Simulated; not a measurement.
# Effective band structure of YSn₃

YSn₃ in the cubic space group Pm3̄m, a = 4.666 Å. Its primitive cell is four times as large as that of a simpler lattice with one atom a cell, if the elements that take turns on its sites are counted as one. Each dot is a state; its area is the share of a small-cell state that it holds at that k. Computed with r²SCAN (a plane-wave cutoff of 500 eV and 8 × 8 × 8 k-points). Zero is the Fermi level. Labels are those of the small cell's zone, taken as ideal.

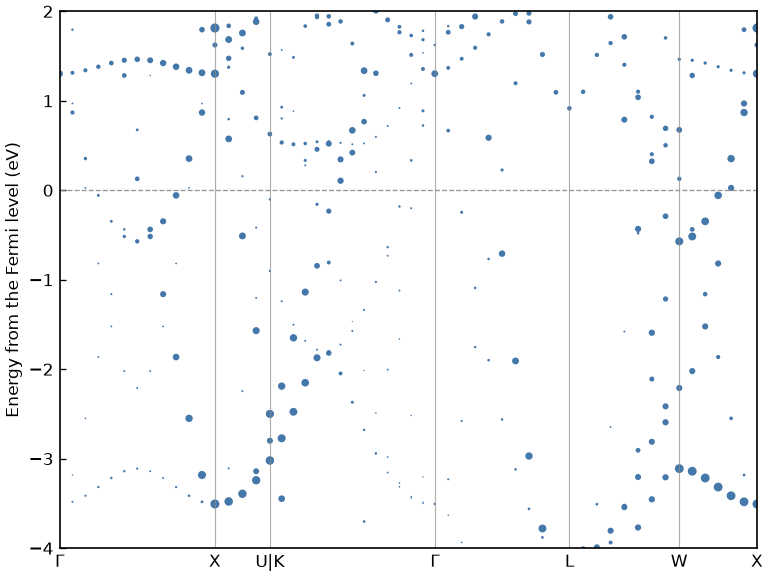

Between −4.0 eV and the Fermi level, 25 % of the weight lies in levels that hold at least 0.8 of a state (levels at one energy counted together), and 42 % in levels under half. Parts of the simple lattice's bands survive, others are split by the order. Deeper bands aren't counted, and may be mixed less or more.

The run has no spin–orbit coupling, which matters for Sn.

Cost of the run (SCF, states at listed k-points, bands and DOS, r2SCAN, YSn3, 4 atoms, k-mesh 8×8×8, cutoff 500 eV, dense mesh 10×10×10): 9 s of wall time on 4 threads of Intel Xeon Platinum 8488C (Sapphire Rapids), shared host.
